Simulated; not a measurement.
# GdRh₃B₂: which moments are parallel?

GdRh₃B₂ in the hexagonal space group P6/mmm. Collinear spins, PBEsol+U. Red arrows stand for moments up, blue ones for moments down; the arrows' direction in space is only a way to draw them. Other atoms are drawn small. Thin lines mark a cell that repeats in the calculation.

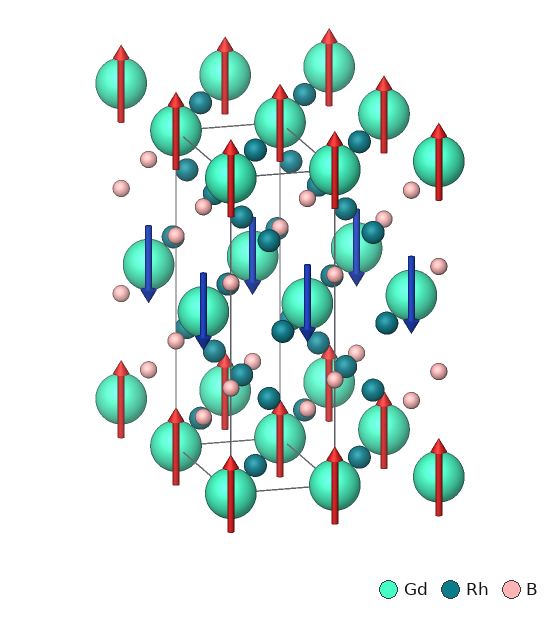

The Gd atoms carry 7.11 μB each, as the program attributes them to the atoms. Counted once each, as many moments point up as down, so the order is antiferromagnetic; the picture shows some atoms more than once. Seen from any one Gd atom, both Gd at 3.11 Å are parallel; of the 6 Gd at 5.40 Å, 2 are parallel and 4 antiparallel; of the 14 Gd at 6.22 Å, 6 are parallel and 8 antiparallel. Whether this order is the lowest in energy takes runs of other orders to tell.

The run (SCF, PBEsol+U, spin-polarised, GdB2Rh3, 12 atoms, k-mesh 8×4×12, cutoff 420 eV) took 75 s on 4 threads of Arm Neoverse V2, shared host.
